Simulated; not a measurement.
# Relaxation around Co on the Ge site in Ge₃N₄

Co on the Ge site in Ge₃N₄, a crystal with space group P6₃/m: charge state −2, in a supercell of 56 atoms whose total spin moment was set to 3 μB. The atoms were relaxed with PBEsol.

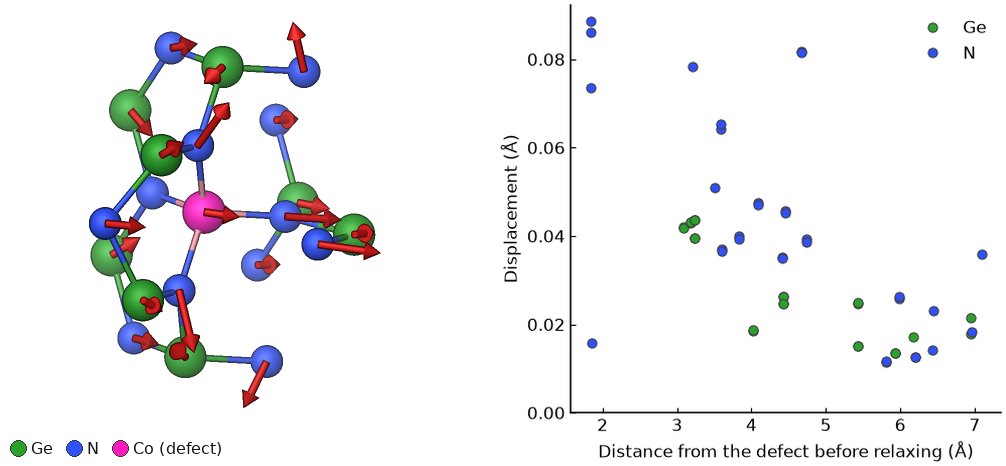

Left: the surroundings of the defect before relaxing, with arrows 17 times as long as the displacements. Right: how far each other atom moves.

The nearest neighbours of the Co atom are four N. Their distance from it grows from 1.84 to 1.90 Å on average. The largest displacement of another atom is 0.09 Å; beyond 4.0 Å, half the shortest distance between a defect and its periodic image, no atom moves by more than 0.09 Å.

Run time: 2.4 min on 4 threads of Intel Xeon Platinum 8259CL at 2.50GHz (Skylake/Cascade Lake), shared host (relaxation of atoms, PBEsol, spin-polarised, CoGe23N32, 56 atoms, charge -2, k-mesh 1×1×1, cutoff 420 eV).
